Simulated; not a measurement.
# ClFH3NSSi2: a spread of methods and bases, part 2 of 2

Gaussian basis; the settings change from run to run. Earlier steps stand in the parts before.

## 9. PBE0-DH/aug-cc-pVTZ

This run has unrestricted orbitals, atoms shaken by 0.03 Å, a grid of angular degree 11, finite nuclei.

The input, in.yaml:

```yaml
crystal:
  periodic: [false, false, false]
  atoms:
    - {symbol: N, position_ang: [1.066822, -1.376550, 0.527232]}
    - {symbol: Si, position_ang: [0.719898, 0.211378, 0.242236]}
    - {symbol: S, position_ang: [-0.926750, 1.179654, 1.311176]}
    - {symbol: Si, position_ang: [-1.123367, 0.912792, -0.791385]}
    - {symbol: F, position_ang: [-1.242972, 2.260920, -1.629095]}
    - {symbol: Cl, position_ang: [-2.612188, -0.237691, -1.443611]}
    - {symbol: H, position_ang: [0.415390, -2.199803, 0.470826]}
    - {symbol: H, position_ang: [1.855979, -1.670690, 1.082000]}
    - {symbol: H, position_ang: [1.917640, 0.936401, 0.371945]}
basis:
  gaussian: {orbitals: aug-cc-pVTZ, final_grid: {core_spheres: 5, valence_spheres: 4, degree: 11}, nuclear_model: gaussian}
magnetization: {spin_polarized: true, initial_magnetization: 0}
hamiltonian: {xc: {name: PBE0-DH}}
output: {forces: true}
```

Launch:

```console
$ dft run in.yaml --threads 4 --pin off --events-out ev --progress --plain --max-ram 10444MiB
```

Output:

```text
Functional definition: PBE0-DH
  name "PBE0-DH"
  cite "Brémond & Adamo, J. Chem. Phys. 135, 024106 (2011) doi:10.1063/1.3604569"
  cite "Perdew, Burke & Ernzerhof, Phys. Rev. Lett. 77, 3865 (1996) doi:10.1103/PhysRevLett.77.3865"
  parameter a = 1/2
  parameter c = 1/8
  exchange = (1 - a)*pbe_x + a*exact_x
  correlation = (1 - c)*pbe_c + c*(mp2_os + mp2_ss)
2064 factors; integrals over basis functions are off by at most 1.0e-3 eV
mean field evaluation 1: about -43346.1132 eV, gradient 4.0e1 eV
mean field evaluation 2: about -43346.3857 eV, gradient 4.0e1 eV
mean field evaluation 4: about -43352.0605 eV, gradient 3.3e0 eV
mean field evaluation 8: about -43352.1193 eV, gradient 1.0e-1 eV
mean field evaluation 16: about -43352.1193 eV, gradient 7.8e-5 eV
mean field -43352.11934711 eV, -1593.1610008845 hartree, gradient 1.9e-6 eV, S^2 0.000000; 0 other end points of the search recorded, 0 dependent functions left out
22 core orbitals not correlated: weight in the atoms' cores, before any rotation towards them, 1.000 or more for the frozen orbitals, at most 0.000 for the correlated occupied ones
reference -43352.11937833 eV, -1593.1610020316 hartree; 18, 18 occupied and 321, 321 virtual orbitals, 2064 factors
second order -35.81320031 eV of doubles, -0.00000000 eV of singles
the calculation of the forces begins
Total energy: -43356.59602837 eV, -1593.3255158862 hartree
Atom 0 at     1.066822    -1.376550     0.527232 Å, force    -0.518242    -3.565568     0.477566 eV/Å
Atom 1 at     0.719898     0.211378     0.242236 Å, force    -1.528467     0.476011    -0.288274 eV/Å
Atom 2 at    -0.926750     1.179654     1.311176 Å, force    -0.219251     0.053236    -0.209280 eV/Å
Atom 3 at    -1.123367     0.912792    -0.791385 Å, force     0.684978     0.761938     0.539311 eV/Å
Atom 4 at    -1.242972     2.260920    -1.629095 Å, force     0.021555    -0.047758     0.000508 eV/Å
Atom 5 at    -2.612188    -0.237691    -1.443611 Å, force    -0.720637    -0.588621    -0.316973 eV/Å
Atom 6 at     0.415390    -2.199803     0.470826 Å, force     0.936924     1.789343    -0.102681 eV/Å
Atom 7 at     1.855979    -1.670690     1.082000 Å, force     0.026188     0.307572    -0.142732 eV/Å
Atom 8 at     1.917640     0.936401     0.371945 Å, force     1.316952     0.813848     0.042555 eV/Å
Dipole moment:     0.478366    -0.586161     0.138170 e Å
```

Wall time 32 s (4 threads of Intel Xeon 6975P-C, shared host); peak memory 2.3 GiB.

Largest force 3.635 eV/Å, dipole 3.69 D, ⟨S²⟩ 0.000.

## 10. B3LYP/def2-TZVP

This run has a grid of angular degree 47, a point charge of 2.00 e beside it, high accuracy.

The input, in.yaml:

```yaml
crystal:
  periodic: [false, false, false]
  atoms:
    - {symbol: N, position_ang: [1.071918, -1.441417, 0.503385]}
    - {symbol: Si, position_ang: [0.712278, 0.191173, 0.230232]}
    - {symbol: S, position_ang: [-0.948983, 1.160632, 1.301975]}
    - {symbol: Si, position_ang: [-1.118865, 0.943338, -0.785601]}
    - {symbol: F, position_ang: [-1.240793, 2.288024, -1.623098]}
    - {symbol: Cl, position_ang: [-2.625761, -0.254116, -1.460193]}
    - {symbol: H, position_ang: [0.375024, -2.165867, 0.457362]}
    - {symbol: H, position_ang: [1.886509, -1.717639, 1.026151]}
    - {symbol: H, position_ang: [1.977072, 0.949673, 0.332887]}
basis:
  gaussian: {orbitals: def2-TZVP, final_grid: {core_spheres: 20, valence_spheres: 16, degree: 47}, point_charges: [{charge: 2.00, position_ang: [6.704, 0.006, -0.205]}]}
hamiltonian: {xc: {name: B3LYP}}
accuracy: high
output: {forces: true}
```

Same command.

Output:

```text
Functional definition: B3LYP
  name "B3LYP"
  cite "Stephens, Devlin, Chabalowski & Frisch, J. Phys. Chem. 98, 11623 (1994) doi:10.1021/j100096a001"
  cite "Becke, Phys. Rev. A 38, 3098 (1988) doi:10.1103/PhysRevA.38.3098"
  cite "Lee, Yang & Parr, Phys. Rev. B 37, 785 (1988) doi:10.1103/PhysRevB.37.785"
  cite "Vosko, Wilk & Nusair, Can. J. Phys. 58, 1200 (1980) doi:10.1139/p80-159"
  parameter a0 = 0.2
  parameter ax = 0.72
  parameter ac = 0.81
  exchange = (1 - a0 - ax)*slater_x + ax*b88_x + a0*exact_x
  correlation = (1 - ac)*vwn_rpa_c + ac*lyp_c
3901 factors; integrals over basis functions are off by at most 1.6e-8 eV
mean field evaluation 1: about -43369.4366 eV, gradient 7.2e1 eV
mean field evaluation 2: about -43351.4066 eV, gradient 1.1e2 eV
mean field evaluation 4: about -43378.5667 eV, gradient 6.4e0 eV
mean field evaluation 8: about -43378.8924 eV, gradient 1.2e0 eV
mean field evaluation 16: about -43378.8964 eV, gradient 4.4e-4 eV
mean field -43378.89636449 eV, -1594.1450381231 hartree, gradient 2.6e-8 eV, S^2 0.000000; 0 other end points of the search recorded, 0 dependent functions left out
the calculation of the forces begins
reference -43378.89641026 eV, -1594.1450398048 hartree; 40, 40 occupied and 188, 188 virtual orbitals, 3901 factors
Total energy: -43378.89641026 eV, -1594.1450398048 hartree
Atom 0 at     1.071918    -1.441417     0.503385 Å, force     0.615068    -0.148863    -0.069283 eV/Å
Atom 1 at     0.712278     0.191173     0.230232 Å, force    -0.765083     0.362838    -0.017065 eV/Å
Atom 2 at    -0.948983     1.160632     1.301975 Å, force     0.290683    -0.026148     0.210333 eV/Å
Atom 3 at    -1.118865     0.943338    -0.785601 Å, force    -0.496424     0.036001    -0.329918 eV/Å
Atom 4 at    -1.240793     2.288024    -1.623098 Å, force     0.184420     0.052224    -0.013414 eV/Å
Atom 5 at    -2.625761    -0.254116    -1.460193 Å, force     0.122089    -0.033130     0.006368 eV/Å
Atom 6 at     0.375024    -2.165867     0.457362 Å, force    -0.073589    -0.090570     0.013152 eV/Å
Atom 7 at     1.886509    -1.717639     1.026151 Å, force    -0.178991    -0.147317     0.186307 eV/Å
Atom 8 at     1.977072     0.949673     0.332887 Å, force     0.357686    -0.057835     0.040736 eV/Å
Dipole moment:    -0.117016    -0.478795     0.155620 e Å
```

Wall time 10 s (4 threads of Intel Xeon 6975P-C, shared host); peak memory 1.5 GiB.

Largest force 0.847 eV/Å, dipole 2.48 D.

## 11. The runs in one table

```
              level  charge  multiplicity               geometry  functions  energy (eV)    time
    r2SCAN50/6-31G*       0             1  relaxed, point charge        112   -43365.375   1.9 s
      B97M-V/STO-3G       0             1                relaxed         49   -42869.629   1.2 s
         B97/6-31G*       0             3                 shaken        112   -43359.925    11 s
         PBE/STO-3G       1             2                relaxed         49   -42844.281   1.1 s
      SVWN5/cc-pVDZ       1             2                 shaken        115   -43192.626  0.85 s
    revPBE0/pcseg-2       0             1                relaxed        238   -43462.658   2.6 s
     wB97M-V/STO-3G       0             1                relaxed         49   -42876.971   9.5 s
PBE0-DH/aug-cc-pVTZ       0             1                 shaken        361   -43356.596    32 s
    B3LYP/def2-TZVP       0             1  relaxed, point charge        228   -43378.896    10 s
```

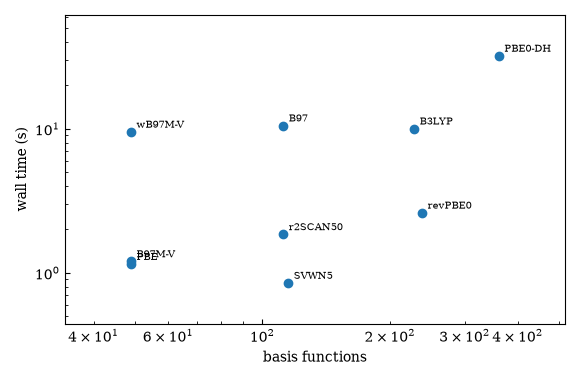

Wall time against the number of basis functions (shared host).

## 12. Results

The summary covers parts 1 to 2.

```
                                         quantity                      value
                                             runs                          9
                                         quickest      SVWN5/cc-pVDZ, 0.85 s
                                          slowest  PBE0-DH/aug-cc-pVTZ, 32 s
spread of total energies, same state and geometry                   593.0 eV
                  dipole, same state and geometry             3.49 to 3.58 D
```

**Reading.** Run time spans a factor of 38, from SVWN5/cc-pVDZ to PBE0-DH/aug-cc-pVTZ. The jobs differ in tasks and options as well as level. The totals spread over 593 eV; they can't be compared across methods or bases. Some of these runs are scalar-relativistic and others not, which shifts the totals of all-electron atoms past neon by several eV an atom and more; core potentials, where a basis has them, take the core out of the total altogether. At the PBE0-D4/def2-TZVP geometry and in the same state, the sound runs without point charges leave forces up to 2.71 eV/Å (wB97M-V/STO-3G), against 3.6 eV/Å where the atoms were moved.
